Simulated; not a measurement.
# The (111) face of bcc Na (12-atom slab): surface electronic structure, part 2 of 3

Aim: the bands that angle-resolved photoemission would see on the (111) face of bcc Na (12-atom slab), and the vacuum level.

DFT, PBEsol, plane-wave PAW, default files, scalar-relativistic.

So far, work function, upper face (eV): step 2 (relaxing the atoms) 2.64.

### Step 3. Layer-resolved bands, DOS and potential

This is the main run. States are solved along the surface zone's path and weighed by where they lie along the normal, since photoemission sees the top layers.

The input, input.yaml:

```yaml
crystal:
  lattice:
    - [6.0556624741, 0.0, 0.0]
    - [3.027831237, 5.2443575393, 0.0]
    - [0.0, 0.0, 26.5971761897]
  atoms:
    - { symbol: Na, position: [0.0, 0.0, 0.7408818214] }
    - { symbol: Na, position: [0.3333333333, 0.3333333333, 0.7003503724] }
    - { symbol: Na, position: [0.6666666667, 0.6666666667, 0.663739941] }
    - { symbol: Na, position: [0.0, 0.0, 0.610262847] }
    - { symbol: Na, position: [0.3333333333, 0.3333333333, 0.569712678] }
    - { symbol: Na, position: [0.6666666667, 0.6666666667, 0.523237559] }
    - { symbol: Na, position: [0.0, 0.0, 0.476762441] }
    - { symbol: Na, position: [0.3333333333, 0.3333333333, 0.430287322] }
    - { symbol: Na, position: [0.6666666667, 0.6666666667, 0.389737153] }
    - { symbol: Na, position: [0.0, 0.0, 0.336260059] }
    - { symbol: Na, position: [0.3333333333, 0.3333333333, 0.2996496276] }
    - { symbol: Na, position: [0.6666666667, 0.6666666667, 0.2591181786] }
kpoints:
  mp_grid: { grid: [6, 6, 1] }
scf:
  occupations: { method: fermi_dirac, width: 0.05 }
  n_extra_bands: 27
hamiltonian:
  xc: pbesol
  pseudopotentials: { kind: paw }
output:
  forces: true
  write_potential: true
  volumetric_format: []
  efg: { contact_densities: true }
  dos:
    projected: true
    de: 0.05
    e_range: [-30, 12]
    method: { smearing: { sigma: 0.15, scheme: gaussian } }
  eigenstates:
    kpoints:
      - [-0.33333333, 0.33333333, 0.0]
      - [-0.375, 0.3125, 0.0]
      - [-0.41666667, 0.29166667, 0.0]
      - [-0.45833333, 0.27083333, 0.0]
      - [0.5, 0.25, 0.0]
      - [0.45833333, 0.22916667, 0.0]
      # [... 30 more points ...]
      - [-0.375, 0.25, 0.0]
      - [-0.35416667, 0.29166667, 0.0]
    e_range: [-8.0, 4.0]
    unfold:
      supercell_matrix: [[1, 0, 0], [0, 1, 0], [0, 0, 1]]
      layers:
        axis: 3
        edges: [0.108726, 0.362999, 0.396118, 0.603882, 0.637, 0.891273]
```

Command:

```
> dft run input.yaml --threads 4 --pin off --max-ram 12288MiB --backend cpu --events-out ev --progress --plain --runs-dir out
```

Numbers of over 12 decimals in the logs are rounded to 6 here.

Log:

```text
[...]
Crystal: 12 atoms, lattice volume = 844.675 Å³
Basis set: ecut = 420 eV, 16475 PW (Γ), exchange–correlation on 90×90×360 points (8 copies of the dense FFT grid, shifted against one another)
Bands: 81, of which v1, the nominal top of the filled ones, is band 54 counted from 1 (53 counted from 0)
Symmetry: 12 space group operations
[...]
k-points: 7 of 36
[...]
SCF iter   1: F=—  HF=-17709.362366 eV  |F-HF|=—  |Δ(HF+E_count)|=         —  Δρ=1.87e-3  dr2=3.97e-1  ethr=1.77e-3  ⟨swp⟩=9.0  Hψ=3064  notcnv=0  defer=68
[...]
SCF iter   7: F=-17709.317709 eV  HF=-17709.317709 eV  |F-HF|=5.00e-8  |Δ(HF+E_count)|=   1.20e-7  Δρ=3.23e-6  dr2=9.93e-8  ethr=9.26e-11  ⟨swp⟩=22.9  Hψ=4952  notcnv=0
SCF 1 converged in 7 iterations: F = -17709.317709 eV  dr2 = 9.93e-8
[...]
NSCF: frozen V_eff on 38 k-points
[...]
SCF converged after 7 iterations
Free energy (F): -17709.317709 eV
[...]
Internal energy: -17709.251567 eV  (E = F + TS)
E sigma→0 (E₀):  -17709.284638 eV
Entropy (-TS):   -0.066143 eV (-5.512 meV/atom)
Fermi energy:    -0.280669 eV
[...]
--- Forces (eV/Å), atoms counted from 1 ---
  atom   1  Na    -0.00000000     0.00000000    -0.00745329
  atom   2  Na     0.00000000    -0.00000000     0.00492910
  atom   3  Na     0.00000000    -0.00000000     0.00103758
  atom   4  Na     0.00000000    -0.00000000     0.01163553
  atom   5  Na    -0.00000000     0.00000000    -0.09415523
  atom   6  Na     0.00000000    -0.00000000     0.03192577
  atom   7  Na     0.00000000     0.00000000    -0.03192577
  atom   8  Na     0.00000000    -0.00000000     0.09415523
  atom   9  Na    -0.00000000     0.00000000    -0.01163553
  atom  10  Na    -0.00000000     0.00000000    -0.00103758
  atom  11  Na    -0.00000000     0.00000000    -0.00492910
  atom  12  Na     0.00000000    -0.00000000     0.00745329
  max |Σ_I F_I| component: 2.46e-18 eV/Å
--- PAW observables at the nuclei: V_zz in 10²¹ V/m², potentials from the cell's mean, atoms counted from 1 ---
  atom   1  Na V_zz =    +0.203880   η = 0.0000   by run symmetry: allowed
            electrostatic potential = -968.785365 V   contact ρ = 5878.763153 e/Å³
  atom   2  Na V_zz =    +0.338990   η = 0.0000   by run symmetry: allowed
            electrostatic potential = -969.105942 V   contact ρ = 5878.711352 e/Å³
  atom   3  Na V_zz =    +0.107716   η = 0.0000   by run symmetry: allowed
            electrostatic potential = -969.170599 V   contact ρ = 5878.143733 e/Å³
  atom   4  Na V_zz =    -0.125780   η = 0.0000   by run symmetry: allowed
            electrostatic potential = -969.254843 V   contact ρ = 5878.143830 e/Å³
  atom   5  Na V_zz =    +0.094663   η = 0.0000   by run symmetry: allowed
            electrostatic potential = -969.244157 V   contact ρ = 5878.363100 e/Å³
  atom   6  Na V_zz =    +0.017140   η = 0.0000   by run symmetry: allowed
            electrostatic potential = -969.288501 V   contact ρ = 5878.201527 e/Å³
  atom   7  Na V_zz =    +0.017140   η = 0.0000   by run symmetry: allowed
            electrostatic potential = -969.288501 V   contact ρ = 5878.201527 e/Å³
  atom   8  Na V_zz =    +0.094663   η = 0.0000   by run symmetry: allowed
            electrostatic potential = -969.244157 V   contact ρ = 5878.363100 e/Å³
  atom   9  Na V_zz =    -0.125780   η = 0.0000   by run symmetry: allowed
            electrostatic potential = -969.254843 V   contact ρ = 5878.143830 e/Å³
  atom  10  Na V_zz =    +0.107716   η = 0.0000   by run symmetry: allowed
            electrostatic potential = -969.170599 V   contact ρ = 5878.143733 e/Å³
  atom  11  Na V_zz =    +0.338990   η = 0.0000   by run symmetry: allowed
            electrostatic potential = -969.105942 V   contact ρ = 5878.711352 e/Å³
  atom  12  Na V_zz =    +0.203880   η = 0.0000   by run symmetry: allowed
            electrostatic potential = -968.785365 V   contact ρ = 5878.763153 e/Å³
--- Band table (eV; the first three rows and the last of 7) ---
  k-point 0: bands = [... 50 lower, -2.2875, -1.3781, -0.3962, 0.5861, 1.4749, 1.7460, 1.7460, 1.7666, ... 23 higher]
  k-point 1: bands = [... 50 lower, -2.1343, -1.2275, -0.2495, 0.3967, 0.7138, 0.7573, 1.0589, 1.3881, ... 23 higher]
  k-point 2: bands = [... 50 lower, -1.6786, -0.9266, -0.7749, -0.5627, 0.1178, 0.2034, 0.6396, 0.9696, ... 23 higher]
  k-point 6: bands = [... 50 lower, -1.5248, -1.1859, -1.1505, -1.1505, -0.4700, -0.4697, -0.4697, 0.4184, ... 23 higher]
```

Wall time 43 s (4 threads of Arm Neoverse V1, shared host); peak memory 2.3 GiB; 2.8 min of CPU time.

Numbers from this step:

| Property | Result |
| --- | --- |
| Fermi energy | -0.2807 eV |
| zero of energy | Fermi level |
| share of occupied states in no projected shell | 0.006 of the occupied states in the window |
| DOS at the Fermi level | 8.152 states/eV/cell |

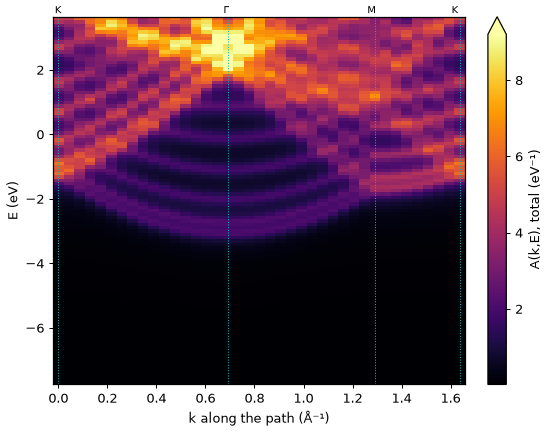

A(k,E), total over k along the path and E. Zero: Fermi level.

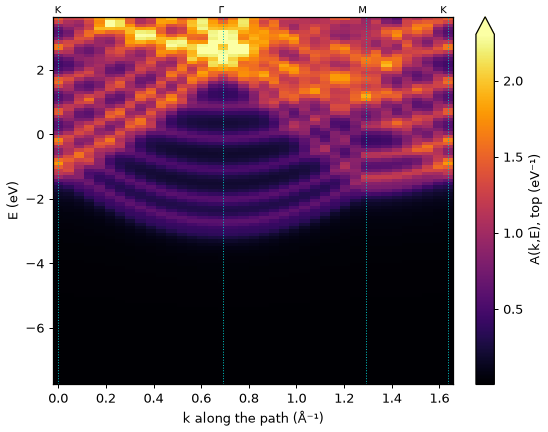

A(k,E), top over k along the path and E. Zero: Fermi level.

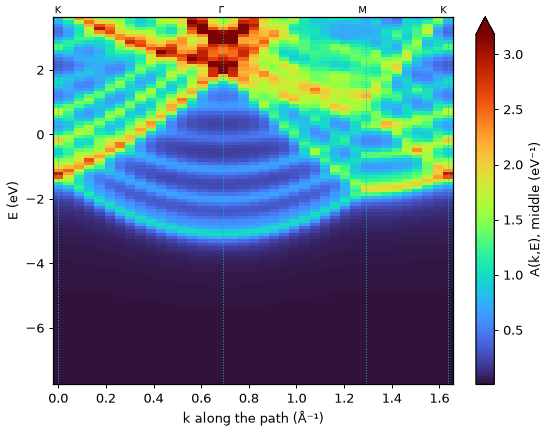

A(k,E), middle over k along the path and E. Zero: Fermi level.

Peaks of A(k,E) at the labelled points: for each region the eleven nearest the zero at most, each over 6 % of that point's highest, and the highest may be left out; weight and spread sum the levels within three half widths or 0.3 eV, so near peaks share levels. Peaks of the spectral function, the first 40 of 68 rows:

| point | weight on | E (eV) | A (1/eV) | weight near the peak | rms spread of levels (eV) |
| --- | --- | --- | --- | --- | --- |
| K | total | -1.22 | 6.191 | 6 | 0.183 |
| K | total | -0.9 | 6.367 | 6 | 0.183 |
| K | total | -0.2 | 5.619 | 3 | 0 |
| K | total | 0.72 | 5.357 | 3 | 0.022 |
| K | total | 1.64 | 4.793 | 3 | 0.073 |
| K | total | 2.7 | 5.036 | 3 | 0.046 |
| K | total | 3.58 | 5.005 | 3 | 0.032 |
| K | top | -0.88 | 1.78 | 1.375 | 0.172 |
| K | top | -0.2 | 1.68 | 0.912 | 0 |
| K | top | 0.72 | 1.513 | 0.839 | 0.022 |
| K | top | 1.64 | 1.576 | 0.994 | 0.072 |
| K | top | 2.7 | 1.673 | 1.005 | 0.045 |
| K | top | 3.58 | 1.475 | 0.878 | 0.032 |
| K | middle | -1.24 | 2.955 | 2.257 | 0.162 |
| K | middle | -0.2 | 2.034 | 1.115 | 0 |
| K | middle | 0.72 | 1.83 | 1.046 | 0.021 |
| K | middle | 1.64 | 1.001 | 0.592 | 0.074 |
| K | middle | 2.72 | 1.369 | 0.839 | 0.047 |
| K | middle | 3.58 | 0.865 | 0.493 | 0.03 |
| Γ | total | -3.06 | 2.088 | 2 | 0.187 |
| Γ | total | -2.72 | 2.159 | 2 | 0.187 |
| Γ | total | -2 | 1.924 | 1 | 0 |
| Γ | total | -1.1 | 1.887 | 1 | 0 |
| Γ | total | -0.12 | 1.946 | 1 | 0 |
| Γ | total | 0.88 | 2.226 | 1 | 0 |
| Γ | total | 2.06 | 9.561 | 10 | 0.243 |
| Γ | total | 2.38 | 10.35 | 11 | 0.295 |
| Γ | total | 3.02 | 12.01 | 10 | 0.237 |
| Γ | top | -2.72 | 0.617 | 0.46 | 0.172 |
| Γ | top | -2 | 0.587 | 0.313 | 0 |
| Γ | top | -1.1 | 0.513 | 0.27 | 0 |
| Γ | top | -0.12 | 0.603 | 0.319 | 0 |
| Γ | top | 0.88 | 0.717 | 0.354 | 0 |
| Γ | top | 2.38 | 2.789 | 2.387 | 0.248 |
| Γ | top | 3.02 | 3.065 | 2.509 | 0.236 |
| Γ | middle | -3.08 | 1.012 | 0.749 | 0.16 |
| Γ | middle | -2 | 0.679 | 0.36 | 0 |
| Γ | middle | -1.1 | 0.671 | 0.363 | 0 |
| Γ | middle | -0.12 | 0.453 | 0.21 | 0 |
| Γ | middle | 0.88 | 0.624 | 0.256 | 0 |

The DOS has structure finer than the step of the table below, so its rows give means over 2 eV, whole bins alone (the curve runs from -27.3 to 4.22 eV). Peaks (eV: height): total -24.9: 183; Na 3s -1.7: 4.44, -0.7: 6.10, 0.0: 7.15, 0.9: 4.83; Na 3p* 0.9: 5.36, 1.7: 7.36, 2.9: 13.6, 3.8: 13.5; Na 2p -24.9: 183.

* holds the states left over by the projection beside any projected weight of its own. The DOS by E, zero at the Fermi level; means over each step; values in states/eV/cell:

| E (eV) | total | Na 3s | Na 3p* | Na 2p |
| --- | --- | --- | --- | --- |
| -26 | 12.3 | 0.00487 | 0 | 12.3 |
| -24 | 23.7 | 0.0107 | 0 | 23.6 |
| -22 | 0 | 0 | 0 | 0 |
| -20 | 0 | 0 | 0 | 0 |
| -18 | 0 | 0 | 0 | 0 |
| -16 | 0 | 0 | 0 | 0 |
| -14 | 0 | 0 | 0 | 0 |
| -12 | 0 | 0 | 0 | 0 |
| -10 | 0 | 0 | 0 | 0 |
| -8 | 0 | 0 | 0 | 0 |
| -6 | 0 | 0 | 0 | 0 |
| -4 | 0.0701 | 0.0699 | 1.8e-4 | 0 |
| -2 | 3.16 | 3.11 | 0.0521 | 0 |
| 0 | 6.36 | 5.02 | 1.33 | 0 |
| 2 | 9.51 | 2.40 | 7.11 | 0 |

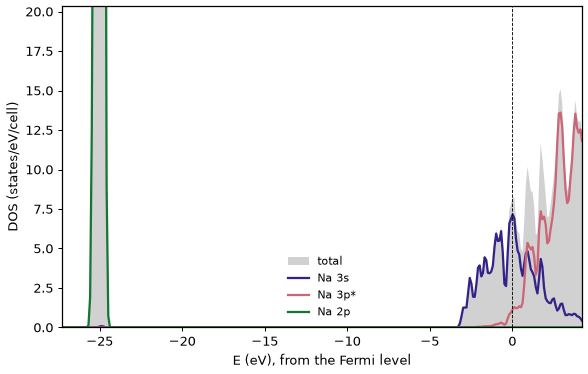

DOS, plotted against E. The peaks of deep states run off the scale.

Simulated valence spectra by photon energy, shown to 13 eV, since a deeper line would dwarf them at some energies; the 100 % can be that line's tail at the edge; this run's widths, added to any smearing of the DOS itself: Gaussian 0.15 eV, Lorentzian 0.05 eV plus 0.03 an eV of depth. Table of intensity by binding energy, zero at the Fermi level; values in % of the maximum within 13 eV:

| binding energy (eV) | 21.2 eV | 100 eV | 1486.7 eV | 5414.7 eV | 5950 eV |
| --- | --- | --- | --- | --- | --- |
| -1 | 0.667 | 10.9 | 1.87 | 1.04 | 1.01 |
| 0 | 57.4 | 62.0 | 57.8 | 57.5 | 57.4 |
| 1 | 85.0 | 85.4 | 89.0 | 89.3 | 89.3 |
| 2 | 54.2 | 57.7 | 58.8 | 58.9 | 58.9 |
| 3 | 15.0 | 25.8 | 18.0 | 17.3 | 17.2 |
| 4 | 0.615 | 16.3 | 2.48 | 1.20 | 1.15 |
| 5 | 0.250 | 17.6 | 2.28 | 0.858 | 0.807 |
| 6 | 0.140 | 19.4 | 2.38 | 0.805 | 0.748 |
| 7 | 0.0908 | 21.6 | 2.58 | 0.827 | 0.763 |
| 8 | 0.0638 | 24.2 | 2.86 | 0.886 | 0.816 |
| 9 | 0.0474 | 27.3 | 3.20 | 0.975 | 0.895 |
| 10 | 0.0367 | 31.0 | 3.63 | 1.09 | 1.000 |
| 11 | 0.0292 | 35.6 | 4.15 | 1.24 | 1.13 |
| 12 | - | 41.2 | 4.81 | 1.43 | 1.31 |

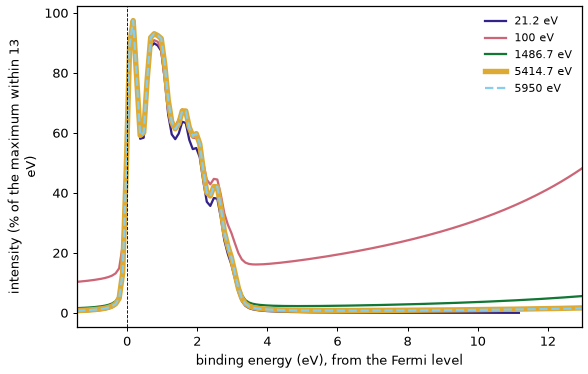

Intensity, plotted against binding energy.

Maxima picked by a test of local sharpness, so broad peaks and shoulders can be missing; peaks within 0.45 eV of a curve's cut are left out. Valence peaks, by row:

| photon energy (eV) | binding energy (eV) | height (% of the maximum within 13 eV) | main shell | its share (%) |
| --- | --- | --- | --- | --- |
| 21.2 | 2.55 | 38.98 | Na 3s | 99.66 |
| 21.2 | 1.95 | 55 | Na 3s | 99.39 |
| 21.2 | 1.6 | 64.51 | Na 3s | 99.14 |
| 21.2 | 0.9 | 89.21 | Na 3s | 98.2 |
| 21.2 | 0.75 | 90.36 | Na 3s | 97.87 |
| 21.2 | 0.15 | 100 | Na 3s | 94.36 |
| 100 | 24.95 | 35303 | Na 2p | 100 |
| 100 | 2.55 | 45.18 | Na 3s | 69.05 |
| 100 | 1.6 | 68.41 | Na 3s | 80.5 |
| 100 | 0.75 | 91.24 | Na 3s | 84.71 |
| 100 | 0.15 | 100 | Na 3s | 82.59 |
| 1487 | 24.9 | 4211 | Na 2p | 99.99 |
| 1487 | 2.55 | 43.17 | Na 3s | 96.25 |
| 1487 | 1.95 | 59.64 | Na 3s | 97.38 |
| 1487 | 1.65 | 68.26 | Na 3s | 97.73 |
| 1487 | 0.9 | 92.48 | Na 3s | 98.26 |
| 1487 | 0.75 | 93.35 | Na 3s | 98.24 |
| 1487 | 0.15 | 100 | Na 3s | 97.91 |
| 5415 | 24.9 | 1238 | Na 2p | 99.97 |
| 5415 | 2.55 | 42.97 | Na 3s | 98.9 |
| 5415 | 1.95 | 59.76 | Na 3s | 99.23 |
| 5415 | 1.65 | 68.29 | Na 3s | 99.33 |
| 5415 | 0.9 | 92.7 | Na 3s | 99.49 |
| 5415 | 0.75 | 93.55 | Na 3s | 99.48 |
| 5415 | 0.15 | 100 | Na 3s | 99.38 |
| 5950 | 24.9 | 1131 | Na 2p | 99.97 |
| 5950 | 2.55 | 42.96 | Na 3s | 98.99 |
| 5950 | 1.95 | 59.76 | Na 3s | 99.3 |
| 5950 | 1.65 | 68.29 | Na 3s | 99.39 |
| 5950 | 0.9 | 92.71 | Na 3s | 99.53 |
| 5950 | 0.75 | 93.56 | Na 3s | 99.53 |
| 5950 | 0.15 | 100 | Na 3s | 99.44 |

The planar mean, electrostatic potential oscillates, so the rows of the table below give means over windows of 2 Å about each position, cut where the curve ends. Its maxima inside the range that stand out by 2 % of the span (Å: eV): 7.4: -0.810, 8.4: -1.15, 9.6: 0.386, 10.9: -0.590, 12.1: -0.0495, 13.3: 0.0336, 14.5: -0.0495, 15.7: -0.590, 17.0: 0.386, 18.2: -1.15, 19.2: -0.810. Its minima: 6.9: -1.53, 8.0: -1.92, 8.9: -1.62, 10.3: -1.46, 11.4: -1.54, 12.7: -1.38, 13.9: -1.38, 15.2: -1.54, 16.3: -1.46, 17.7: -1.62, 18.6: -1.92, 19.7: -1.53.

From the Fermi level. Planar mean, electrostatic potential against z; means over each step:

| z (Å) | planar mean, electrostatic potential (eV) |
| --- | --- |
| 0 | 2.64 |
| 2 | 2.64 |
| 4 | 2.59 |
| 6 | 1.06 |
| 8 | -1.38 |
| 10 | -0.648 |
| 12 | -0.915 |
| 14 | -0.621 |
| 16 | -0.856 |
| 18 | -1.21 |
| 20 | 0.0470 |
| 22 | 2.49 |
| 24 | 2.64 |
| 26 | 2.64 |

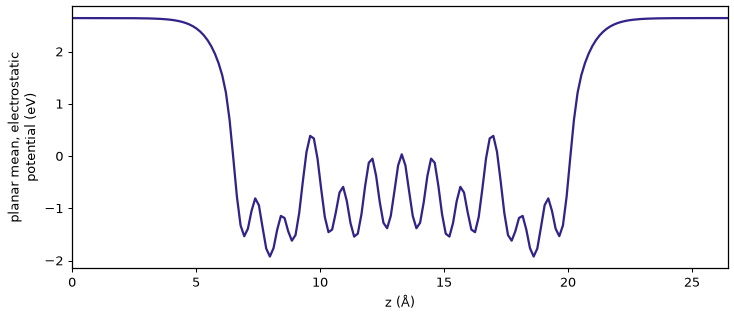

Planar mean, electrostatic potential, plotted against z.

Sums over each group's atoms; left-over states aren't shared out by site. Site centres, by row:

| group | element | shell | occupied states | centre of occupied part (eV) | centre up to the window's top (eV) |
| --- | --- | --- | --- | --- | --- |
| layer 1 | Na | 3s | 0.951 | -1.027 | 0.1159 |
| layer 1 | Na | 2p | 5.998 | -25.3 | -25.3 |
| layer 2 | Na | 3s | 0.9891 | -1.286 | -0.02194 |
| layer 2 | Na | 2p | 5.997 | -25 | -25 |
| layer 3 | Na | 3s | 0.9531 | -1.379 | -0.04392 |
| layer 3 | Na | 2p | 5.997 | -24.92 | -24.92 |
| middle | Na | 3s | 1.917 | -1.347 | -0.0298 |
| middle | Na | 2p | 11.99 | -24.81 | -24.81 |
| other layers | Na | 3s | 6.734 | -1.327 | -0.03817 |
| other layers | Na | 2p | 41.98 | -24.95 | -24.95 |

Recipe: projected DOS times atomic cross section and asymmetry factor (unpolarised light, 54.7° from the beam), occupied states only, Fermi edge at 20 K, a Lorentzian width of 0.05 eV growing by 0.03 eV per eV of binding energy, and a resolution of 0.15 eV. Each atom is damped by exp[−depth/(λ cos θ)], θ = 45° from the normal, λ from the universal curve. Curves are cut 10 eV under the photon energy, above any shell that the free atom's threshold puts out of reach, or at the lower edge of the window: 11.2 eV at 21.2 eV, 27.3 eV at 100 eV, 27.3 eV at 1486.7 eV, 27.3 eV at 5414.7 eV and 27.3 eV at 5950 eV. A star in tables and legends marks shells that hold the states left over by the projection (0.6 % of the filled ones), a stand-in for orbitals that the files don't project on. Matrix elements of the solid and inelastic losses aren't modelled, nor non-dipole terms, which matter above 3 keV.

Share of each shell in the spectrum's area (%), by photon energy:

| shell | 21.2 eV | 100 eV | 1486.7 eV | 5414.7 eV | 5950 eV |
| --- | --- | --- | --- | --- | --- |
| Na 3s | 97.9 | 0.3 | 3.1 | 9.9 | 10.8 |
| Na 2p | 0.0 | 99.7 | 96.9 | 90.1 | 89.2 |
| Na 3p* | 2.1 | 0.0 | 0.0 | 0.0 | 0.0 |

Cross sections used, in Mb an electron:

| shell | 21.2 eV | 100 eV | 1486.7 eV | 5414.7 eV | 5950 eV |
| --- | --- | --- | --- | --- | --- |
| Na 3s | 0.098 | 0.014 | 8.5e-5 | 2.8e-6 | 2.1e-6 |
| Na 2p | - | 0.79 | 4.4e-4 | 4.1e-6 | 2.9e-6 |
| Na 3p* | 0.046 | 0.0086 | 5.3e-6 | 5.1e-8 | 3.6e-8 |

Regions along c: top from 16.9 to 23.7 Å, middle from 10.5 to 16.1 Å.

States with weight above 0.08 nearest the zero at K of the zone, within the window kept, -3.1 to 3.7 eV (levels that the program groups as degenerate share a row):

| E (eV) | weight, total | weight, top | weight, middle |
| --- | --- | --- | --- |
| -1.25 | 1.00 | 0.15 | 0.54 |
| -1.24 | 2.00 | 0.30 | 1.12 |
| -0.91 | 1.00 | 0.31 | 0.17 |
| -0.87 | 2.00 | 0.61 | 0.42 |
| -0.19 | 1.00 | 0.29 | 0.39 |
| -0.19 | 2.00 | 0.62 | 0.72 |
| 0.70 | 2.00 | 0.54 | 0.75 |
| 0.74 | 1.00 | 0.30 | 0.30 |
| 1.52 | 1.00 | 0.32 | 0.21 |
| 1.67 | 2.00 | 0.68 | 0.38 |

States with weight above 0.08 nearest the zero at Γ of the zone, within the window kept, -3.1 to 3.7 eV (levels that the program groups as degenerate share a row):

| E (eV) | weight, total | weight, top | weight, middle |
| --- | --- | --- | --- |
| -2.01 | 1.00 | 0.31 | 0.36 |
| -1.10 | 1.00 | 0.27 | 0.36 |
| -0.12 | 1.00 | 0.32 | 0.21 |
| 0.87 | 1.00 | 0.35 | 0.26 |
| 1.76 | 1.00 | 0.29 | 0.17 |
| 2.03 | 2.00 | 0.31 | 1.08 |
| 2.05 | 2.00 | 0.29 | 1.12 |
| 2.35 | 2.00 | 0.62 | 0.39 |
| 2.39 | 2.00 | 0.63 | 0.39 |
| 2.60 | 1.00 | 0.26 | 0.23 |

States with weight above 0.08 nearest the zero at M of the zone, within the window kept, -3.1 to 3.7 eV (levels that the program groups as degenerate share a row):

| E (eV) | weight, total | weight, top | weight, middle |
| --- | --- | --- | --- |
| -1.32 | 1.00 | 0.32 | 0.20 |
| -0.64 | 1.00 | 0.32 | 0.35 |
| -0.64 | 1.00 | 0.30 | 0.38 |
| 0.23 | 1.00 | 0.26 | 0.39 |
| 0.28 | 1.00 | 0.29 | 0.33 |
| 0.78 | 1.00 | 0.14 | 0.56 |
| 1.11 | 1.00 | 0.32 | 0.18 |
| 1.13 | 1.00 | 0.32 | 0.21 |
| 1.25 | 1.00 | 0.31 | 0.22 |
| 1.25 | 1.00 | 0.13 | 0.59 |

The largest force component on a free atom is 0.012 eV/Å, so the atoms are at rest for these settings too. At the Fermi level the DOS is 8.15 states/eV a cell.

(Continued in part 3 of 3.)

[Logs are printed without paths, hosts, clocks, repeated set-up lines and the standing remarks that a program may print on its own settings, such as how far it seeks lower states.]

[Hosts, paths, dates, database ids (printed as entryN), source tags and the programs' standing remarks are cut or masked in the printed files.]

[Maps of the electrostatic potential energy from the program leave out the sawtooth potential of an applied field or a dipole correction, so their vacuum need not be flat; work functions include it.]
